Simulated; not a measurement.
**C4H12FInN2: molecular dynamics**

C4H12FInN2, SMILES C[N](C)[In]([F])[N](C)C, computed with RKS BLYP-d3bjatm/def2-SVP.

The geometry comes from this level: PBE0-D4/def2-TZVP. Figures and captions count atoms from 1; the log counts them from 0 in places.

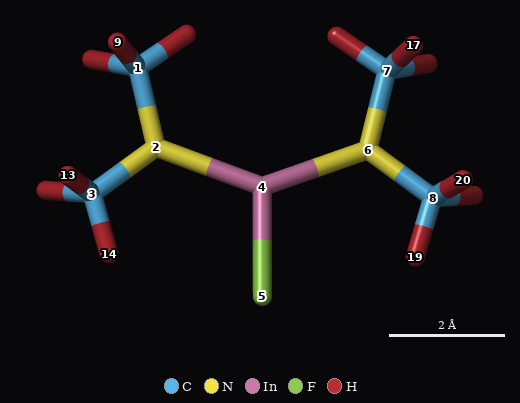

*The starting structure (stick view, seen at a tilt; atoms are numbered from 1 in the order of the input). Sticks mark near contacts.*

Bond lengths as drawn: C–H 1.09 to 1.10 Å, C–N 1.44 Å, F–In 1.96 Å and In–N 2.00 Å.

**The input**
```yaml
crystal:
  periodic: [false, false, false]
  atoms:
    - {symbol: C, position_ang: [2.125270, -1.317129, -0.515625]}
    - {symbol: N, position_ang: [1.321867, -0.382101, -1.258448]}
    - {symbol: C, position_ang: [1.991042, 0.148705, -2.420484]}
    - {symbol: In, position_ang: [-0.270019, 0.554127, -0.503734]}
    - {symbol: F, position_ang: [-0.925491, 1.935486, -1.737665]}
    - {symbol: N, position_ang: [-1.549521, 0.274140, 1.001197]}
    - {symbol: C, position_ang: [-1.266235, -0.548125, 2.147997]}
    - {symbol: C, position_ang: [-2.626120, 1.208352, 1.220166]}
    - {symbol: H, position_ang: [3.056716, -0.870248, -0.132727]}
    - {symbol: H, position_ang: [2.414763, -2.166906, -1.151303]}
    - {symbol: H, position_ang: [1.578178, -1.724503, 0.338097]}
    - {symbol: H, position_ang: [2.243766, -0.660073, -3.121656]}
    - {symbol: H, position_ang: [2.930797, 0.663655, -2.166290]}
    - {symbol: H, position_ang: [1.351425, 0.859111, -2.947499]}
    - {symbol: H, position_ang: [-0.469730, -1.266196, 1.938160]}
    - {symbol: H, position_ang: [-2.156361, -1.125958, 2.437346]}
    - {symbol: H, position_ang: [-0.963162, 0.038377, 3.030039]}
    - {symbol: H, position_ang: [-3.559041, 0.673039, 1.449607]}
    - {symbol: H, position_ang: [-2.800850, 1.816412, 0.330671]}
    - {symbol: H, position_ang: [-2.427293, 1.889837, 2.062151]}
basis:
  gaussian: {orbitals: def2-SVP}
hamiltonian: {xc: {name: BLYP}, dispersion: d3bjatm}
md: {timestep: 0.5 fs, n_steps: 20, ensemble: nvt_langevin, temperature: 700, initial_velocities: maxwell_boltzmann, friction: 0.01, seed: 154}
```

Machine: 4 CPU threads and a GPU, shared host.

Run as:
```bash
dft run in.yaml --threads 4 --pin off --events-out ev --progress --plain --max-ram 66560MiB --backend cuda --devices 0, --max-vram 37GiB
```

**The program's output**
```
Functional definition: BLYP
  name "BLYP"
  cite "Becke, Phys. Rev. A 38, 3098 (1988) doi:10.1103/PhysRevA.38.3098"
  cite "Lee, Yang & Parr, Phys. Rev. B 37, 785 (1988) doi:10.1103/PhysRevB.37.785"
  parameter beta = 0.0042
  parameter a = 0.04918
  parameter b = 0.132
  parameter c = 0.2533
  parameter d = 0.349
  exchange = b88_x(beta = beta)
  correlation = lyp_c(a = a, b = b, c = c, d = d)
2136 factors; their error is unknown
mean field evaluation 1: about -15173.3236 eV, gradient 1.1e2 eV
mean field evaluation 2: about -15045.7209 eV, gradient 2.2e2 eV
mean field evaluation 4: about -15200.2719 eV, gradient 2.7e1 eV
mean field evaluation 8: about -15201.4847 eV, gradient 2.1e-1 eV
mean field evaluation 16: about -15201.3797 eV, gradient 2.4e-3 eV
mean field -15201.37965799 eV, -558.6403985660 hartree, gradient 1.0e-5 eV, S^2 0.000000; 0 other end points of the search recorded, 0 dependent functions left out
the calculation of the forces begins
reference -15201.38007950 eV, -558.6404140560 hartree; 40, 40 occupied and 144, 144 virtual orbitals, 2136 factors
md step     0: t =     0.00 fs  T =   665.0 K  F+E_penalty+E_count = -15202.34555584 eV  E_kin = 1.719158 eV  (34 SCF iters)
these checks for a lower state are left out or cut short: starts, cluster_reference, orbital_swaps, neighbouring_geometries, increment
2136 factors; their error is unknown
mean field -15201.33169631 eV, -558.6386360069 hartree, gradient 2.2e-5 eV, S^2 0.000000; 0 other end points of the search recorded, 0 dependent functions left out
[... from here on the field's lines of each further geometry are left out, up to the last ...]
md step     1: t =     0.50 fs  T =   665.6 K  F+E_penalty+E_count = -15202.29884665 eV  E_kin = 1.720644 eV  (34 SCF iters)
md step     2: t =     1.00 fs  T =   590.7 K  F+E_penalty+E_count = -15202.17863937 eV  E_kin = 1.526958 eV  (34 SCF iters)
md step     3: t =     1.50 fs  T =   510.7 K  F+E_penalty+E_count = -15202.02192503 eV  E_kin = 1.320372 eV  (34 SCF iters)
md step     4: t =     2.00 fs  T =   446.5 K  F+E_penalty+E_count = -15201.87769601 eV  E_kin = 1.154233 eV  (34 SCF iters)
md step     5: t =     2.50 fs  T =   440.5 K  F+E_penalty+E_count = -15201.78084626 eV  E_kin = 1.138805 eV  (34 SCF iters)
md step     6: t =     3.00 fs  T =   446.2 K  F+E_penalty+E_count = -15201.73283030 eV  E_kin = 1.153437 eV  (34 SCF iters)
md step     7: t =     3.50 fs  T =   442.1 K  F+E_penalty+E_count = -15201.71623228 eV  E_kin = 1.142835 eV  (34 SCF iters)
md step     8: t =     4.00 fs  T =   425.6 K  F+E_penalty+E_count = -15201.71253740 eV  E_kin = 1.100328 eV  (34 SCF iters)
md step     9: t =     4.50 fs  T =   447.6 K  F+E_penalty+E_count = -15201.70609302 eV  E_kin = 1.157262 eV  (34 SCF iters)
md step    10: t =     5.00 fs  T =   441.9 K  F+E_penalty+E_count = -15201.68915910 eV  E_kin = 1.142492 eV  (34 SCF iters)
md step    11: t =     5.50 fs  T =   419.7 K  F+E_penalty+E_count = -15201.66322452 eV  E_kin = 1.085119 eV  (34 SCF iters)
md step    12: t =     6.00 fs  T =   433.3 K  F+E_penalty+E_count = -15201.63931744 eV  E_kin = 1.120287 eV  (34 SCF iters)
md step    13: t =     6.50 fs  T =   439.7 K  F+E_penalty+E_count = -15201.62238958 eV  E_kin = 1.136720 eV  (34 SCF iters)
md step    14: t =     7.00 fs  T =   454.8 K  F+E_penalty+E_count = -15201.60625026 eV  E_kin = 1.175714 eV  (34 SCF iters)
md step    15: t =     7.50 fs  T =   431.6 K  F+E_penalty+E_count = -15201.58774231 eV  E_kin = 1.115814 eV  (34 SCF iters)
md step    16: t =     8.00 fs  T =   429.7 K  F+E_penalty+E_count = -15201.57770127 eV  E_kin = 1.110916 eV  (34 SCF iters)
md step    17: t =     8.50 fs  T =   425.6 K  F+E_penalty+E_count = -15201.59340913 eV  E_kin = 1.100385 eV  (34 SCF iters)
md step    18: t =     9.00 fs  T =   423.5 K  F+E_penalty+E_count = -15201.64170210 eV  E_kin = 1.094956 eV  (34 SCF iters)
md step    19: t =     9.50 fs  T =   466.9 K  F+E_penalty+E_count = -15201.72747889 eV  E_kin = 1.206948 eV  (34 SCF iters)
the calculation of the forces begins
reference -15200.87673163 eV, -558.6219163631 hartree; 40, 40 occupied and 144, 144 virtual orbitals, 2136 factors
2136 factors; their error is unknown
mean field evaluation 192: about -15199.9065 eV, gradient 2.6e1 eV
mean field -15200.87630989 eV, -558.6219008645 hartree, gradient 3.4e-5 eV, S^2 0.000000; 1 other end points of the search recorded, 0 dependent functions left out
the calculation of the forces begins
reference -15200.87673163 eV, -558.6219163631 hartree; 40, 40 occupied and 144, 144 virtual orbitals, 2136 factors
md step    20: t =    10.00 fs  T =   537.2 K  F+E_penalty+E_count = -15201.84341993 eV  E_kin = 1.388666 eV  (34 SCF iters)
```

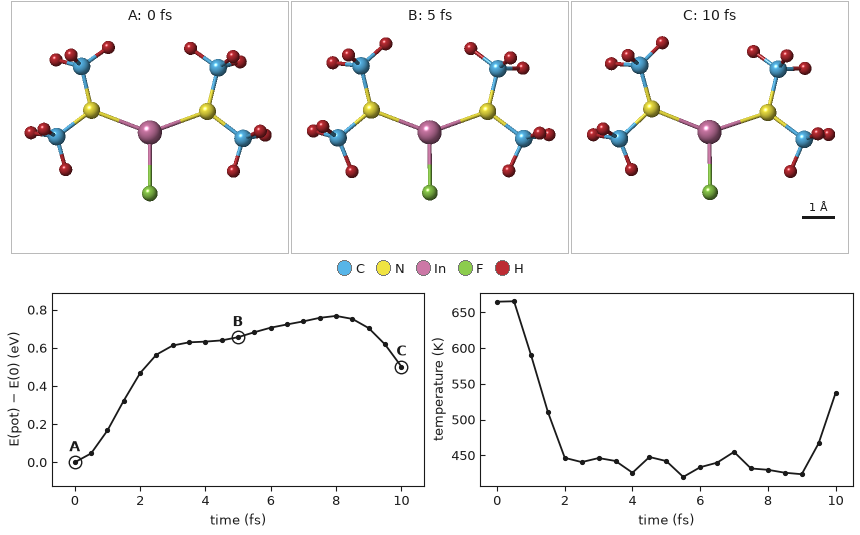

*Frames of the molecular dynamics (ball-and-stick, seen at a tilt) above the curves, on which the letters mark them.*

The trajectory kept here has 21 frames over 10 fs. The temperature starts at 665 K, ranges from 420 to 666 K and averages 446 K over the second half. The potential energy ends 0.502 eV above its first value. After an unweighted best fit of the last frame on the first, the root-mean-square displacement is 0.17 Å, and H15 has moved furthest (0.36 Å).

```
Total energy: -15201.84384167 eV, -558.6574570014 hartree
Atom 0 at     2.200411    -1.316858    -0.456865 Å, force     1.322374     0.267263    -1.146704 eV/Å
Atom 1 at     1.366369    -0.387492    -1.180302 Å, force    -0.590199    -0.094456     0.623159 eV/Å
Atom 2 at     1.925971     0.182609    -2.377252 Å, force     1.234518    -3.580267    -0.386289 eV/Å
Atom 3 at    -0.265617     0.537441    -0.512497 Å, force     0.039943    -0.313740     0.928543 eV/Å
Atom 4 at    -0.884877     1.914909    -1.732064 Å, force    -0.427889     0.981430    -1.002750 eV/Å
Atom 5 at    -1.606968     0.321408     0.960128 Å, force    -0.631831     0.236916     0.004891 eV/Å
Atom 6 at    -1.360651    -0.515550     2.089951 Å, force    -0.222302     0.377515    -0.166442 eV/Å
Atom 7 at    -2.648961     1.328524     1.198001 Å, force     1.229969    -0.428182    -2.295449 eV/Å
Atom 8 at     3.169004    -0.816149    -0.102261 Å, force    -0.603452    -0.447493     0.055475 eV/Å
Atom 9 at     2.522608    -2.065790    -1.227869 Å, force     0.212229    -0.227340     0.323343 eV/Å
Atom 10 at     1.729179    -1.884440     0.355224 Å, force    -0.335585     0.183350     0.292860 eV/Å
Atom 11 at     2.130812    -0.724396    -3.113057 Å, force    -0.402345     1.386918     0.456996 eV/Å
Atom 12 at     2.925550     0.541738    -2.167851 Å, force     0.951078     0.900136    -0.022476 eV/Å
Atom 13 at     1.280486     0.907078    -2.798994 Å, force    -0.840893     1.179896    -0.844937 eV/Å
Atom 14 at    -0.817449    -1.405622     1.811192 Å, force     0.695403    -0.796547    -0.067384 eV/Å
Atom 15 at    -2.346132    -0.825504     2.410808 Å, force    -0.805315    -0.623473     0.867890 eV/Å
Atom 16 at    -0.865306     0.019144     2.908052 Å, force     0.357094     0.065938     0.734316 eV/Å
Atom 17 at    -3.563824     0.873932     1.540504 Å, force    -1.099234    -0.644066     0.163163 eV/Å
Atom 18 at    -2.770657     1.787452     0.185289 Å, force    -0.497029     0.429582     0.631842 eV/Å
Atom 19 at    -2.373732     2.049691     1.944382 Å, force     0.413465     1.146619     0.849956 eV/Å
Dipole moment:     0.228808    -0.374973     0.425366 e Å
```

**Trajectory as extended XYZ (Å, eV, eV/Å), 5 of the 21 frames kept, from step=0 to step=20**
```
20
Properties=species:S:1:pos:R:3:forces:R:3 step=0 time_fs=0.0 energy=-15202.34556 temperature=665.0
C     2.1253   -1.3171   -0.5156   -0.1016   0.0032   0.0588
N     1.3219   -0.3821   -1.2584    0.2380  -0.3458  -0.2282
C     1.9910    0.1487   -2.4205   -0.1035   0.0585  -0.0180
In   -0.2700    0.5541   -0.5037    0.1314   0.1318   0.1301
F    -0.9255    1.9355   -1.7377   -0.2919   0.5636  -0.5344
N    -1.5495    0.2741    1.0012   -0.3550  -0.2096   0.2387
C    -1.2662   -0.5481    2.1480    0.0764  -0.0370  -0.0821
C    -2.6261    1.2084    1.2202    0.0193   0.0306  -0.1144
H     3.0567   -0.8702   -0.1327    0.5057   0.1803   0.2044
H     2.4148   -2.1669   -1.1513    0.1848  -0.4428  -0.2879
H     1.5782   -1.7245    0.3381   -0.2497  -0.2133   0.4327
H     2.2438   -0.6601   -3.1217    0.1572  -0.3803  -0.3744
H     2.9308    0.6637   -2.1663    0.5002   0.2613   0.0838
H     1.3514    0.8591   -2.9475   -0.3047   0.3605  -0.2563
H    -0.4697   -1.2662    1.9382    0.3970  -0.3630  -0.0787
H    -2.1564   -1.1260    2.4373   -0.4306  -0.3020   0.1942
H    -0.9632    0.0384    3.0300    0.1443   0.2617   0.4919
H    -3.5590    0.6730    1.4496   -0.4894  -0.2323   0.1327
H    -2.8009    1.8164    0.3307   -0.0823   0.3120  -0.4308
H    -2.4273    1.8898    2.0622    0.0543   0.3625   0.4380
20
Properties=species:S:1:pos:R:3:forces:R:3 step=5 time_fs=2.5 energy=-15201.78085 temperature=440.5
C     2.1472   -1.3083   -0.4923   -1.5400  -0.9216  -0.5666
N     1.3300   -0.3785   -1.2515   -0.1903  -0.5640   0.9272
C     1.9737    0.1501   -2.4153   -0.9445   3.5537   1.3476
In   -0.2682    0.5501   -0.5062    0.1900  -0.1036   0.4748
F    -0.9146    1.9231   -1.7325   -0.4127   0.8072  -0.7799
N    -1.5549    0.2837    1.0012   -0.6588   0.1944  -0.2204
C    -1.2869   -0.5397    2.1272    0.0091  -0.9939   0.3241
C    -2.6376    1.2281    1.2153   -0.0143  -0.5505   2.3674
H     3.0619   -0.8884   -0.1536    1.5922   0.9215   0.8094
H     2.4531   -2.1086   -1.1895    0.0988  -0.5893  -0.0434
H     1.6126   -1.7785    0.3752    0.1323   0.2475  -0.3780
H     2.2095   -0.6485   -3.0164    0.6348  -2.3530  -2.5714
H     2.9714    0.6064   -2.1291   -0.3882   0.3126  -0.3624
H     1.2437    0.9274   -2.9059    1.4510  -1.1234   0.3812
H    -0.5354   -1.3555    1.9073   -0.3096   0.5334   0.1950
H    -2.2595   -1.0540    2.3707    0.4076  -0.0079   0.5014
H    -0.9406    0.0874    2.9839   -0.0226  -0.3761   0.3821
H    -3.6340    0.6811    1.4879    1.1401   0.6862  -0.2693
H    -2.7393    1.7491    0.3067   -0.6605   1.2967  -1.5392
H    -2.3871    2.0005    2.0720   -0.5143  -0.9702  -0.9796
20
Properties=species:S:1:pos:R:3:forces:R:3 step=10 time_fs=5.0 energy=-15201.68916 temperature=441.9
C     2.1622   -1.3067   -0.4742    0.4673  -0.7764  -0.7580
N     1.3415   -0.3784   -1.2337   -0.3368  -0.6034   1.4120
C     1.9529    0.1662   -2.4018    0.4464   0.1976  -0.2626
In   -0.2670    0.5460   -0.5081    0.1057  -0.2374   0.8059
F    -0.9042    1.9157   -1.7307   -0.4611   0.9365  -0.9360
N    -1.5682    0.2900    0.9979   -0.7383   0.5904  -0.6825
C    -1.3101   -0.5261    2.1094   -0.1443  -1.2971   1.1333
C    -2.6447    1.2503    1.2169    0.1809   0.8726  -0.3995
H     3.1419   -0.8587   -0.1325   -0.3729  -0.0203   0.1809
H     2.4835   -2.0999   -1.2243   -0.0554   0.0386   0.5721
H     1.6470   -1.8425    0.3805    0.2157   0.6064  -0.5598
H     2.1978   -0.7368   -3.0293   -0.2086   0.6085  -0.6801
H     2.9919    0.5631   -2.1168   -0.7738   0.4213  -0.5671
H     1.2037    0.9362   -2.8515    1.5293  -0.9758   0.1038
H    -0.6190   -1.4099    1.8673   -0.4447   0.9253   0.3971
H    -2.3413   -0.9800    2.3383    1.0030   0.0846   0.7125
H    -0.9060    0.1211    2.9703   -0.3393  -1.0285  -0.1391
H    -3.6430    0.7342    1.5190    1.0980   0.5742  -0.3782
H    -2.7124    1.7560    0.2017   -0.6613   0.1135   1.0082
H    -2.3738    2.0573    2.0347   -0.5098  -1.0305  -0.9631
20
Properties=species:S:1:pos:R:3:forces:R:3 step=15 time_fs=7.5 energy=-15201.58774 temperature=431.6
C     2.1788   -1.3148   -0.4609    1.9217   0.3302  -1.4839
N     1.3548   -0.3804   -1.2088   -0.4465  -0.4976   1.3686
C     1.9342    0.1836   -2.3870    1.7498  -3.4550  -0.3747
In   -0.2664    0.5416   -0.5097    0.0268  -0.2942   0.9609
F    -0.8934    1.9127   -1.7319   -0.4575   0.9828  -1.0030
N    -1.5877    0.3034    0.9828   -0.6453   0.5445  -0.6088
C    -1.3365   -0.5179    2.0971   -0.1226  -0.3836   0.9523
C    -2.6480    1.2851    1.2141    0.8566   0.7956  -2.5699
H     3.1956   -0.8291   -0.1007   -1.3433  -0.6359  -0.2087
H     2.4987   -2.0811   -1.2424    0.0720   0.0768   0.6522
H     1.7006   -1.8722    0.3539   -0.3407   0.2071   0.2753
H     2.1804   -0.7938   -3.0731   -0.5462   2.0385   0.3852
H     2.9541    0.5396   -2.1298    0.1037   0.7441  -0.3723
H     1.2497    0.9020   -2.8008   -0.2087   0.7167  -0.8731
H    -0.7212   -1.4058    1.8326    0.1651   0.1384   0.2671
H    -2.3581   -0.8941    2.3511    0.3040  -0.3155   0.8766
H    -0.8797    0.0955    2.9440   -0.2733  -0.8296  -0.0131
H    -3.5992    0.8097    1.5330   -0.1227  -0.1098  -0.1291
H    -2.7244    1.7670    0.1395   -0.6010  -0.1267   1.9811
H    -2.3711    2.0505    1.9815   -0.0921   0.0733  -0.0827
20
Properties=species:S:1:pos:R:3:forces:R:3 step=20 time_fs=10.0 energy=-15201.84342 temperature=537.2
C     2.2004   -1.3169   -0.4569    1.3224   0.2673  -1.1467
N     1.3664   -0.3875   -1.1803   -0.5902  -0.0945   0.6232
C     1.9260    0.1826   -2.3773    1.2345  -3.5803  -0.3863
In   -0.2656    0.5374   -0.5125    0.0399  -0.3137   0.9285
F    -0.8849    1.9149   -1.7321   -0.4279   0.9814  -1.0028
N    -1.6070    0.3214    0.9601   -0.6318   0.2369   0.0049
C    -1.3607   -0.5155    2.0900   -0.2223   0.3775  -0.1664
C    -2.6490    1.3285    1.1980    1.2300  -0.4282  -2.2954
H     3.1690   -0.8161   -0.1023   -0.6035  -0.4475   0.0555
H     2.5226   -2.0658   -1.2279    0.2122  -0.2273   0.3233
H     1.7292   -1.8844    0.3552   -0.3356   0.1834   0.2929
H     2.1308   -0.7244   -3.1131   -0.4023   1.3869   0.4570
H     2.9255    0.5417   -2.1679    0.9511   0.9001  -0.0225
H     1.2805    0.9071   -2.7990   -0.8409   1.1799  -0.8449
H    -0.8174   -1.4056    1.8112    0.6954  -0.7965  -0.0674
H    -2.3461   -0.8255    2.4108   -0.8053  -0.6235   0.8679
H    -0.8653    0.0191    2.9081    0.3571   0.0659   0.7343
H    -3.5638    0.8739    1.5405   -1.0992  -0.6441   0.1632
H    -2.7707    1.7875    0.1853   -0.4970   0.4296   0.6318
H    -2.3737    2.0497    1.9444    0.4135   1.1466   0.8500
```

**Key numbers**

```json
{"quantity": "outcome", "value": "finished"}
{"quantity": "mean temperature over the second half", "value": "446 K"}
{"quantity": "trajectory", "value": "20 steps, 10 fs"}
{"quantity": "ensemble", "value": "nvt_langevin"}
{"quantity": "temperature in the input", "value": "700 K"}
{"quantity": "time step", "value": "0.5 fs"}
{"quantity": "potential energy (last step)", "value": "−15201.8438 eV"}
{"quantity": "mean-field energy (last step)", "value": "−15200.8767 eV"}
{"quantity": "dispersion energy (last step)", "value": "−0.9671 eV"}
{"quantity": "SCF solution under orbital rotations (last step)", "value": "stable"}
{"quantity": "largest force (length of the vector) (last step)", "value": "3.807 eV/Å"}
{"quantity": "dipole moment (last step)", "value": "2.94 D"}
{"quantity": "wall time", "value": "21 s (CPU time 38 s)"}
{"quantity": "peak memory", "value": "0.85 GiB"}
```

**Notes**

So short a trajectory is not equilibrated. The logged temperature at the start can lie below the typed one, since it is counted over all degrees of freedom. The mean temperature stays far from the 700 K of the thermostat over the second half: the run isn't equilibrated.

Hardware: one NVIDIA H100 GPU, with 4 threads of AMD EPYC 7R13. The machine and GPU were shared, and the program was a development build.
